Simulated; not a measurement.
Run report: ZnAg$_{2}$SnSe$_{4}$, geometry relaxation (part 1 of 2)

ZnAg$_{2}$SnSe$_{4}$ (I-42m, 8 atoms in the cell), computed with DFT r2SCAN, scalar-relativistic, plane waves, PAW, no spin polarisation.

The structure derives from a Materials Project entry.

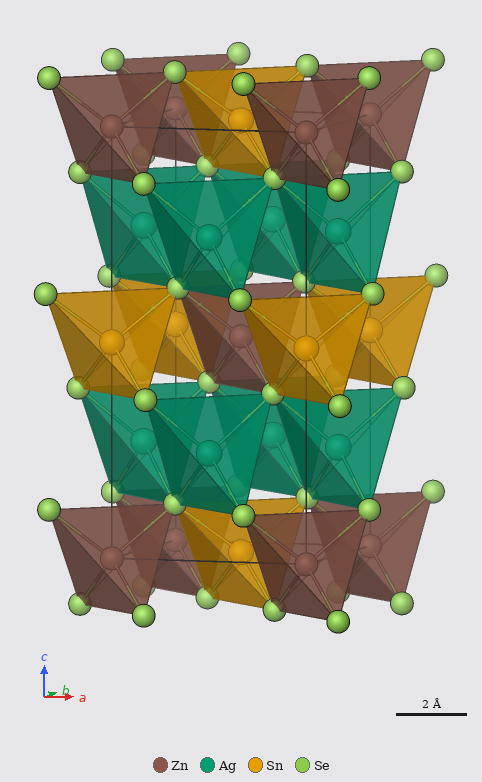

**Figure 1.** The structure as given in the input (polyhedral view of the cell 2 times as large as that of the calculation, set on its symmetry axes, seen at an oblique angle; polyhedra are completed across the faces of the cell). An atom can appear more than once, as a periodic image.

Summary

```json
{"quantity": "outcome", "value": "converged"}
{"quantity": "space group (tolerance 0.01 Å)", "value": "I-42m (121)"}
{"quantity": "electrons treated", "value": "128"}
{"quantity": "free energy", "value": "−46488.0724 eV"}
{"quantity": "Fermi energy", "value": "7.668 eV"}
{"quantity": "gap on the k-point mesh", "value": "0.11 eV"}
{"quantity": "pressure", "value": "0.00 GPa"}
{"quantity": "final volume", "value": "210.68 Å³"}
{"quantity": "largest force (length of the vector) at the end", "value": "0.001 eV/Å"}
{"quantity": "final cell", "value": "a = 7.519 Å, b = 7.519 Å, c = 7.519 Å, α = 134.82°, β = 134.82°, γ = 65.81°"}
{"quantity": "hardware", "value": "2 threads of AMD EPYC (Zen 3), 32 GiB of memory available, shared host"}
{"quantity": "wall time", "value": "9.8 min (CPU time 19 min)"}
{"quantity": "peak memory", "value": "1.9 GiB"}
```

The input
```yaml
crystal:
  lattice:
    - [-2.958245, 2.958245, 6.269755]
    - [2.958245, -2.958245, 6.269755]
    - [2.958245, 2.958245, -6.269755]
  atoms:
    - { symbol: Zn, position: [0.0, 0.0, 0.0] }
    - { symbol: Ag, position: [0.75, 0.25, 0.5] }
    - { symbol: Ag, position: [0.25, 0.75, 0.5] }
    - { symbol: Sn, position: [0.5, 0.5, 0.0] }
    - { symbol: Se, position: [0.63742, 0.12421, 0.0] }
    - { symbol: Se, position: [0.12421, 0.63742, 0.0] }
    - { symbol: Se, position: [0.36258, 0.36258, 0.48679] }
    - { symbol: Se, position: [0.87579, 0.87579, 0.51321] }
basis:
  ecutwfc: 500
kpoints:
  mp_grid: { grid: [8, 8, 8] }
hamiltonian:
  xc: r2scan
scf:
  occupations: { method: gaussian, width: 0.1 }
output:
  forces: true
  stress: true
  eigenvalues: true
  write_density: true
  write_potential: true
  elf: true
  volumetric_format: npy
relax:
  adjacent_minimum: "off"
  f_tol: 0.005
  max_steps: 80
  cell: { stress_tol: 0.05 }
```

Launch command:
```bash
dft run input.yaml --threads 2 --pin off --max-ram 5120MiB --backend cpu --events-out ev --progress --plain --runs-dir out
```

The program's output
```
Engine: dft, x86_64-unknown-linux-gnu
Pseudopotentials: kind: paw
Pseudopotential: Zn, paw, valence charge 12, recommended cutoff 500 eV (meta_gga), Zn.paw
Pseudopotential: Ag, paw, valence charge 19, recommended cutoff 500 eV (meta_gga), Ag.paw
Pseudopotential: Sn, paw, valence charge 14, recommended cutoff 500 eV (meta_gga), Sn.paw
Pseudopotential: Se, paw, valence charge 16, recommended cutoff 500 eV (meta_gga), Se.paw
Functional definition: r2SCAN
  parameter k0 = 0.174
  parameter k1 = 0.065
  parameter a1 = 4.9479
  exchange = r2scan_x(k0 = k0, k1 = k1, a1 = a1)
  correlation = r2scan_c
Crystal: 8 atoms, lattice volume = 219.472 Å³
Basis set: ecut = 500 eV, 5599 PW (Γ), exchange–correlation on 240×240×240 points (64 copies of the dense FFT grid, shifted against one another)
Bands: 77, of which v1, the nominal top of the filled ones, is band 64 counted from 1 (63 counted from 0)
Symmetry: 8 space group operations
Space group: I-42m (ITA 121), of the structure as read, at distance tolerance 6.0e-5 Å
k-points: 59 of 512 (time reversal used)
Non-local potential: Zn, projectors of the file, l = 0: 2, l = 1: 2, l = 2: 3, l = 3: 1
Non-local potential: Ag, projectors of the file, l = 0: 3, l = 1: 2, l = 2: 2, l = 3: 1
Non-local potential: Sn, projectors of the file, l = 0: 2, l = 1: 2, l = 2: 2, l = 3: 2
Non-local potential: Se, projectors of the file, l = 0: 2, l = 1: 2, l = 2: 3, l = 3: 1
PAW form: soft (Blöchl's): semilocal exchange-correlation on the pseudo side does not see the compensation charge
PAW frozen core: Zn, regenerated for the run's functional (the file was generated under x = pbe(κ = 0.804, μ = 0.2195149727645171), c = pbe(β = 0.06672455060314922))
PAW frozen core: Ag, regenerated for the run's functional (the file was generated under x = pbe(κ = 0.804, μ = 0.2195149727645171), c = pbe(β = 0.06672455060314922))
PAW frozen core: Sn, regenerated for the run's functional (the file was generated under x = pbe(κ = 0.804, μ = 0.2195149727645171), c = pbe(β = 0.06672455060314922))
PAW frozen core: Se, regenerated for the run's functional (the file was generated under x = pbe(κ = 0.804, μ = 0.2195149727645171), c = pbe(β = 0.06672455060314922))
PAW one-centre angular grid: Zn, 590 points (default); XC on 261 of its mesh's 2673 points in the sphere
PAW one-centre angular grid: Ag, 590 points (default); XC on 160 Gauss nodes
PAW one-centre angular grid: Sn, 590 points (default); XC on 249 of its mesh's 2787 points in the sphere
PAW one-centre angular grid: Se, 590 points (default); XC on 160 Gauss nodes
Initial density: superposition of atomic densities (neutral atoms: chi_scale 0, normalization atom), corrected by the library's trained network
Initial wavefunctions: pseudopotential atomic-orbital guess
Functional: x = r2scan, c = r2scan; τ floored in thin density (d = 2e-4 eV/Å³)
SCF iter   1: F=—  HF=-46488.014788 eV  |F-HF|=—  |Δ(HF+E_count)|=         —  Δρ=9.29e-3  dr2=1.60e-1  dr2_τ=1.82e-2  ethr=1.77e-3  ⟨swp⟩=6.0  Hψ=16383  notcnv=0  defer=44
preconditioner: auto → Resta (q_TF=auto, 2.494 Å⁻¹)  ε∞=3.9  [insulator: Δε(μ)=0.437 eV  Ē_g=12.574 eV  σ=0.100 eV  W_gap=0.70  n_scr=60 (ndim 8)  ℏωp=21.3 eV  f_vac=0.167  D(μ)=0.10/eV (n_scr^D=0)  ε∞_Penn≈3.9]
SCF iter   2: F=—  HF=-46487.999124 eV  |F-HF|=—  |Δ(HF+E_count)|=   1.57e-2  Δρ=3.11e-3  dr2=1.42e-2  dr2_τ=2.06e-3  ethr=1.25e-4  ⟨swp⟩=2.0  Hψ=7372  notcnv=0  defer=416
SCF iter   3: F=—  HF=-46487.998446 eV  |F-HF|=—  |Δ(HF+E_count)|=   6.78e-4  Δρ=2.20e-3  dr2=6.31e-3  dr2_τ=1.88e-4  ethr=1.11e-5  ⟨swp⟩=2.0  Hψ=5638  notcnv=0  defer=416
SCF iter   4: F=—  HF=-46487.998275 eV  |F-HF|=—  |Δ(HF+E_count)|=   1.71e-4  Δρ=5.01e-4  dr2=6.38e-4  dr2_τ=2.67e-5  ethr=4.93e-6  ⟨swp⟩=2.0  Hψ=6018  notcnv=0  defer=416
SCF iter   5: F=—  HF=-46487.998223 eV  |F-HF|=—  |Δ(HF+E_count)|=   5.25e-5  Δρ=1.72e-4  dr2=9.65e-5  dr2_τ=1.83e-6  ethr=4.98e-7  ⟨swp⟩=2.0  Hψ=5895  notcnv=0  defer=416
SCF iter   6: F=—  HF=-46487.998123 eV  |F-HF|=—  |Δ(HF+E_count)|=   9.98e-5  Δρ=5.16e-5  dr2=7.94e-6  dr2_τ=2.12e-7  ethr=7.54e-8  ⟨swp⟩=2.0  Hψ=5930  notcnv=0  defer=416
SCF iter   7: F=—  HF=-46487.998124 eV  |F-HF|=—  |Δ(HF+E_count)|=   1.23e-6  Δρ=1.48e-5  dr2=6.49e-7  dr2_τ=2.34e-8  ethr=6.20e-9  ⟨swp⟩=2.0  Hψ=7605  notcnv=0  defer=416
SCF iter   8: F=—  HF=-46487.998124 eV  |F-HF|=—  |Δ(HF+E_count)|=   5.36e-8  Δρ=7.46e-6  dr2=1.48e-7  dr2_τ=3.27e-9  ethr=7.81e-11  ⟨swp⟩=15.1  Hψ=42512  notcnv=0
SCF iter   9: F=-46487.998124 eV  HF=-46487.998124 eV  |F-HF|=2.30e-9  |Δ(HF+E_count)|=   6.03e-8  Δρ=1.74e-6  dr2=7.89e-9  dr2_τ=3.09e-10  ethr=7.81e-11  ⟨swp⟩=8.2  Hψ=27430  notcnv=0
SCF 1 converged in 9 iterations: F = -46487.998124 eV  dr2 = 7.89e-9
  greatest PAW one-centre occupation: 1.001 electrons in one spin orbital (limit 2), on the Ag atom at site 2 (counted from 0), in its partial waves of l = 1
relax step   1: F+E_penalty+E_count = -46487.99812404 eV  Δ(F+E_penalty+E_count) = +0.000e0 eV  max|allowed force component| = 1.938e-1 eV/Å  Δτ_max = 0.0000 Å  P = -2.107 GPa  Ω = 219.472 Å³  (9 SCF iters, dr2 threshold 1.00e-7 eV, accepted)
Crystal: 8 atoms, lattice volume = 207.902 Å³
Basis set: ecut = 500 eV, 5247 PW (Γ), exchange–correlation on 240×240×240 points (64 copies of the dense FFT grid, shifted against one another)
Initial density: handed on by an earlier stage of this run
Initial wavefunctions: those handed on with the density
iter 1 solved again at ethr=9.09e-6 eV; its pass at ethr=3.10e-3 eV (dr2=1.16e-2 eV) is discarded
SCF iter   1: F=—  HF=-46487.764819 eV  |F-HF|=—  |Δ(HF+E_count)|=         —  Δρ=2.53e-3  dr2=1.18e-2  dr2_τ=1.85e-1  ethr=9.09e-6  ⟨swp⟩=2.2  Hψ=23414  notcnv=0
preconditioner: auto → Resta (q_TF=auto, 2.516 Å⁻¹)  ε∞=3.9  [insulator: Δε(μ)=0.139 eV  Ē_g=12.778 eV  σ=0.100 eV  W_gap=0.62  n_scr=60 (ndim 8)  ℏωp=21.9 eV  f_vac=0.146  D(μ)=0.06/eV (n_scr^D=0)  ε∞_Penn≈3.9]
SCF iter   2: F=—  HF=-46488.046667 eV  |F-HF|=—  |Δ(HF+E_count)|=   2.82e-1  Δρ=1.77e-3  dr2=5.95e-3  dr2_τ=1.53e-4  ethr=9.09e-6  ⟨swp⟩=2.5  Hψ=9129  notcnv=0
SCF iter   3: F=—  HF=-46488.046244 eV  |F-HF|=—  |Δ(HF+E_count)|=   4.23e-4  Δρ=9.68e-4  dr2=1.79e-3  dr2_τ=3.20e-5  ethr=4.65e-6  ⟨swp⟩=2.1  Hψ=5557  notcnv=0
SCF iter   4: F=—  HF=-46488.046602 eV  |F-HF|=—  |Δ(HF+E_count)|=   3.58e-4  Δρ=2.93e-4  dr2=1.24e-4  dr2_τ=1.19e-5  ethr=1.40e-6  ⟨swp⟩=2.0  Hψ=6373  notcnv=0
SCF iter   5: F=—  HF=-46488.046488 eV  |F-HF|=—  |Δ(HF+E_count)|=   1.15e-4  Δρ=1.59e-4  dr2=4.50e-5  dr2_τ=9.52e-7  ethr=9.66e-8  ⟨swp⟩=2.0  Hψ=6173  notcnv=0
SCF iter   6: F=—  HF=-46488.046478 eV  |F-HF|=—  |Δ(HF+E_count)|=   9.92e-6  Δρ=1.15e-4  dr2=1.93e-5  dr2_τ=3.80e-7  ethr=3.52e-8  ⟨swp⟩=2.0  Hψ=6062  notcnv=0
SCF iter   7: F=—  HF=-46488.046478 eV  |F-HF|=—  |Δ(HF+E_count)|=   6.59e-7  Δρ=2.41e-5  dr2=1.21e-6  dr2_τ=3.80e-8  ethr=1.51e-8  ⟨swp⟩=2.0  Hψ=6062  notcnv=0
SCF iter   8: F=-46488.046479 eV  HF=-46488.046479 eV  |F-HF|=1.69e-8  |Δ(HF+E_count)|=   3.40e-7  Δρ=8.36e-6  dr2=1.20e-7  dr2_τ=2.14e-9  ethr=6.25e-10  ⟨swp⟩=10.7  Hψ=40320  notcnv=0
SCF 2 converged in 8 iterations: F = -46488.046479 eV  dr2 = 1.20e-7
relax step   2: F+E_penalty+E_count = -46488.04647863 eV  Δ(F+E_penalty+E_count) = -4.835e-2 eV  max|allowed force component| = 2.033e-1 eV/Å  Δτ_max = 0.0350 Å  P = +1.054 GPa  Ω = 207.902 Å³  energy of the carried Pulay correction = +1.621e-3 eV  (8 SCF iters, dr2 threshold 8.00e-7 eV, accepted)
Crystal: 8 atoms, lattice volume = 210.905 Å³
Basis set: ecut = 500 eV, 5399 PW (Γ), exchange–correlation on 240×240×240 points (64 copies of the dense FFT grid, shifted against one another)
iter 1 solved again at ethr=1.99e-6 eV; its pass at ethr=3.10e-3 eV (dr2=2.55e-3 eV) is discarded
SCF iter   1: F=—  HF=-46488.046037 eV  |F-HF|=—  |Δ(HF+E_count)|=         —  Δρ=1.40e-3  dr2=2.49e-3  dr2_τ=1.99e-2  ethr=1.99e-6  ⟨swp⟩=1.6  Hψ=19838  notcnv=0
preconditioner: auto → none  [metal: Δε(μ)=0.111 eV  Ē_g=12.662 eV  σ=0.100 eV  W_gap=0.50  n_scr=60 (ndim 8)  ℏωp=21.7 eV  f_vac=0.158  D(μ)=0.07/eV (n_scr^D=0)]
SCF iter   2: F=—  HF=-46488.072189 eV  |F-HF|=—  |Δ(HF+E_count)|=   2.62e-2  Δρ=7.66e-4  dr2=9.52e-4  dr2_τ=2.10e-5  ethr=1.94e-6  ⟨swp⟩=2.0  Hψ=8888  notcnv=0
SCF iter   3: F=—  HF=-46488.072201 eV  |F-HF|=—  |Δ(HF+E_count)|=   1.20e-5  Δρ=3.58e-4  dr2=2.08e-4  dr2_τ=1.13e-5  ethr=7.44e-7  ⟨swp⟩=2.0  Hψ=8202  notcnv=0
SCF iter   4: F=—  HF=-46488.072124 eV  |F-HF|=—  |Δ(HF+E_count)|=   7.66e-5  Δρ=1.44e-4  dr2=8.22e-5  dr2_τ=3.03e-6  ethr=1.63e-7  ⟨swp⟩=2.0  Hψ=6159  notcnv=0
SCF iter   5: F=—  HF=-46488.072113 eV  |F-HF|=—  |Δ(HF+E_count)|=   1.15e-5  Δρ=6.31e-5  dr2=6.09e-6  dr2_τ=1.94e-7  ethr=6.42e-8  ⟨swp⟩=2.0  Hψ=5836  notcnv=0
SCF iter   6: F=-46488.072114 eV  HF=-46488.072114 eV  |F-HF|=2.65e-7  |Δ(HF+E_count)|=   1.62e-6  Δρ=1.88e-5  dr2=3.34e-7  dr2_τ=1.23e-8  ethr=6.25e-10  ⟨swp⟩=9.2  Hψ=38729  notcnv=0
SCF 3 converged in 6 iterations: F = -46488.072114 eV  dr2 = 3.34e-7
relax step   3: F+E_penalty+E_count = -46488.07211445 eV  Δ(F+E_penalty+E_count) = -2.564e-2 eV  max|allowed force component| = 2.389e-2 eV/Å  Δτ_max = 0.0272 Å  P = -0.048 GPa  Ω = 210.905 Å³  energy of the carried Pulay correction = +1.192e-3 eV  (6 SCF iters, dr2 threshold 8.00e-7 eV, accepted)
Crystal: 8 atoms, lattice volume = 210.668 Å³
Basis set: ecut = 500 eV, 5359 PW (Γ), exchange–correlation on 240×240×240 points (64 copies of the dense FFT grid, shifted against one another)
iter 1 solved again at ethr=6.13e-8 eV; its pass at ethr=3.10e-3 eV (dr2=7.85e-5 eV) is discarded
SCF iter   1: F=—  HF=-46488.071481 eV  |F-HF|=—  |Δ(HF+E_count)|=         —  Δρ=2.80e-4  dr2=8.50e-5  dr2_τ=1.56e-3  ethr=6.13e-8  ⟨swp⟩=3.0  Hψ=21553  notcnv=0
preconditioner: auto → none  [metal: Δε(μ)=0.104 eV  Ē_g=12.675 eV  σ=0.100 eV  W_gap=0.47  n_scr=60 (ndim 8)  ℏωp=21.7 eV  f_vac=0.156  D(μ)=0.07/eV (n_scr^D=0)]
SCF iter   2: F=—  HF=-46488.073273 eV  |F-HF|=—  |Δ(HF+E_count)|=   1.79e-3  Δρ=1.36e-4  dr2=2.68e-5  dr2_τ=1.72e-6  ethr=6.13e-8  ⟨swp⟩=2.8  Hψ=8825  notcnv=0
SCF iter   3: F=—  HF=-46488.073137 eV  |F-HF|=—  |Δ(HF+E_count)|=   1.36e-4  Δρ=5.90e-5  dr2=4.13e-6  dr2_τ=2.73e-7  ethr=2.09e-8  ⟨swp⟩=2.0  Hψ=6300  notcnv=0
SCF iter   4: F=—  HF=-46488.073142 eV  |F-HF|=—  |Δ(HF+E_count)|=   4.61e-6  Δρ=2.54e-5  dr2=1.18e-6  dr2_τ=6.10e-8  ethr=3.22e-9  ⟨swp⟩=2.0  Hψ=8202  notcnv=0
SCF iter   5: F=—  HF=-46488.073141 eV  |F-HF|=—  |Δ(HF+E_count)|=   1.65e-7  Δρ=8.58e-6  dr2=1.86e-7  dr2_τ=8.54e-9  ethr=9.25e-10  ⟨swp⟩=2.0  Hψ=8320  notcnv=0
SCF iter   6: F=-46488.073141 eV  HF=-46488.073141 eV  |F-HF|=1.01e-8  |Δ(HF+E_count)|=   2.96e-8  Δρ=2.32e-6  dr2=1.92e-8  dr2_τ=5.44e-10  ethr=2.79e-11  ⟨swp⟩=7.5  Hψ=32432  notcnv=0
SCF 4 converged in 6 iterations: F = -46488.073141 eV  dr2 = 1.92e-8
  greatest PAW one-centre occupation: 1.001 electrons in one spin orbital (limit 2), on the Ag atom at site 1 (counted from 0), in its partial waves of l = 1
relax step   4: F+E_penalty+E_count = -46488.07314132 eV  Δ(F+E_penalty+E_count) = -1.027e-3 eV  max|allowed force component| = 9.874e-3 eV/Å  Δτ_max = 0.0028 Å  P = +0.006 GPa  Ω = 210.668 Å³  energy of the carried Pulay correction = +1.226e-3 eV  (6 SCF iters, dr2 threshold 3.57e-8 eV, accepted)
Crystal: 8 atoms, lattice volume = 210.680 Å³
iter 1 solved again at ethr=2.92e-8 eV; its pass at ethr=3.10e-3 eV (dr2=3.74e-5 eV) is discarded
SCF iter   1: F=—  HF=-46488.072657 eV  |F-HF|=—  |Δ(HF+E_count)|=         —  Δρ=2.03e-4  dr2=4.69e-5  dr2_τ=7.61e-4  ethr=2.92e-8  ⟨swp⟩=3.0  Hψ=21316  notcnv=0
preconditioner: auto → none  [metal: Δε(μ)=0.110 eV  Ē_g=12.673 eV  σ=0.100 eV  W_gap=0.49  n_scr=60 (ndim 8)  ℏωp=21.7 eV  f_vac=0.156  D(μ)=0.07/eV (n_scr^D=0)]
SCF iter   2: F=—  HF=-46488.073506 eV  |F-HF|=—  |Δ(HF+E_count)|=   8.49e-4  Δρ=9.28e-5  dr2=1.28e-5  dr2_τ=1.03e-6  ethr=2.92e-8  ⟨swp⟩=3.0  Hψ=9164  notcnv=0
SCF iter   3: F=—  HF=-46488.073507 eV  |F-HF|=—  |Δ(HF+E_count)|=   1.34e-6  Δρ=4.80e-5  dr2=3.98e-6  dr2_τ=1.62e-7  ethr=1.00e-8  ⟨swp⟩=2.0  Hψ=6096  notcnv=0
SCF iter   4: F=—  HF=-46488.073371 eV  |F-HF|=—  |Δ(HF+E_count)|=   1.36e-4  Δρ=2.85e-5  dr2=3.26e-6  dr2_τ=9.88e-8  ethr=3.11e-9  ⟨swp⟩=2.0  Hψ=8289  notcnv=0
SCF iter   5: F=—  HF=-46488.073370 eV  |F-HF|=—  |Δ(HF+E_count)|=   6.67e-7  Δρ=4.74e-6  dr2=2.67e-8  dr2_τ=1.03e-9  ethr=2.55e-9  ⟨swp⟩=2.0  Hψ=5898  notcnv=0
SCF iter   6: F=-46488.073370 eV  HF=-46488.073370 eV  |F-HF|=5.34e-9  |Δ(HF+E_count)|=   1.96e-8  Δρ=1.56e-6  dr2=6.15e-9  dr2_τ=2.28e-10  ethr=9.62e-12  ⟨swp⟩=9.7  Hψ=33401  notcnv=0
SCF 5 converged in 6 iterations: F = -46488.073370 eV  dr2 = 6.15e-9
relax step   5: F+E_penalty+E_count = -46488.07337032 eV  Δ(F+E_penalty+E_count) = -2.290e-4 eV  max|allowed force component| = 6.263e-4 eV/Å  Δτ_max = 0.0019 Å  P = +0.001 GPa  Ω = 210.680 Å³  energy of the carried Pulay correction = +1.224e-3 eV  (6 SCF iters, dr2 threshold 1.23e-8 eV, accepted)
Initial wavefunctions: pseudopotential atomic-orbital guess (no wavefunctions were taken with the density)
iter 1 solved again at ethr=1.01e-7 eV; its pass at ethr=3.10e-3 eV (dr2=1.30e-4 eV) is discarded
SCF iter   1: F=—  HF=-46488.072554 eV  |F-HF|=—  |Δ(HF+E_count)|=         —  Δρ=5.55e-5  dr2=8.79e-7  dr2_τ=6.89e-6  ethr=1.01e-7  ⟨swp⟩=3.9  Hψ=29844  notcnv=0
preconditioner: auto → none  [metal: Δε(μ)=0.108 eV  Ē_g=12.672 eV  σ=0.100 eV  W_gap=0.48  n_scr=60 (ndim 8)  ℏωp=21.7 eV  f_vac=0.156  D(μ)=0.07/eV (n_scr^D=0)]
SCF iter   2: F=—  HF=-46488.072378 eV  |F-HF|=—  |Δ(HF+E_count)|=   1.77e-4  Δρ=2.97e-5  dr2=3.68e-7  dr2_τ=2.33e-7  ethr=6.87e-10  ⟨swp⟩=2.0  Hψ=8320  notcnv=0
SCF iter   3: F=—  HF=-46488.072378 eV  |F-HF|=—  |Δ(HF+E_count)|=   3.09e-7  Δρ=1.17e-5  dr2=1.94e-7  dr2_τ=1.40e-8  ethr=2.88e-10  ⟨swp⟩=2.0  Hψ=6137  notcnv=0
SCF iter   4: F=—  HF=-46488.072378 eV  |F-HF|=—  |Δ(HF+E_count)|=   9.36e-8  Δρ=1.84e-6  dr2=2.67e-9  dr2_τ=1.30e-9  ethr=1.52e-10  ⟨swp⟩=2.0  Hψ=6137  notcnv=0
SCF iter   5: F=—  HF=-46488.072378 eV  |F-HF|=—  |Δ(HF+E_count)|=   1.96e-9  Δρ=7.04e-7  dr2=3.20e-10  dr2_τ=2.14e-10  ethr=2.08e-12  ⟨swp⟩=2.0  Hψ=6177  notcnv=0
SCF iter   6: F=-46488.072378 eV  HF=-46488.072378 eV  |F-HF|=1.46e-11  |Δ(HF+E_count)|=  4.37e-10  Δρ=2.05e-7  dr2=5.57e-11  dr2_τ=1.78e-11  ethr=1.00e-12  ⟨swp⟩=6.7  Hψ=24446  notcnv=0
SCF 6 converged in 6 iterations: F = -46488.072378 eV  dr2 = 5.57e-11
relax step   6: F+E_penalty+E_count = -46488.07237796 eV  Δ(F+E_penalty+E_count) = +9.924e-4 eV  max|allowed force component| = 6.493e-4 eV/Å  Δτ_max = 0.0000 Å  P = -0.004 GPa  Ω = 210.680 Å³  stress off target by 8.57e-3 GPa  SCF on the basis re-selected at this cell (its energy is not comparable with the rows above)  (6 SCF iters)
```

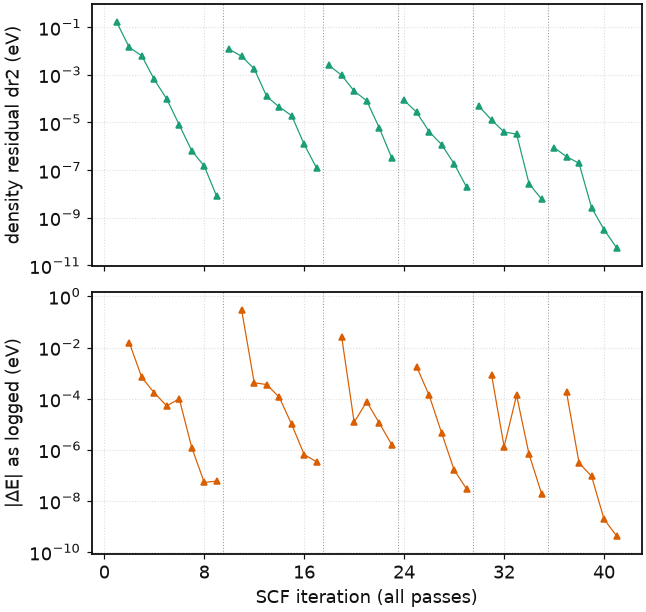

**Figure 2.** Convergence of the self-consistent field: density residual dr2 and size of the energy change against the SCF iteration. The dotted lines part the SCF passes of the relaxation: geometry steps, rejected trials and re-solves on a re-selected basis. The 6 passes take 6 to 9 iterations each, 41 in all.
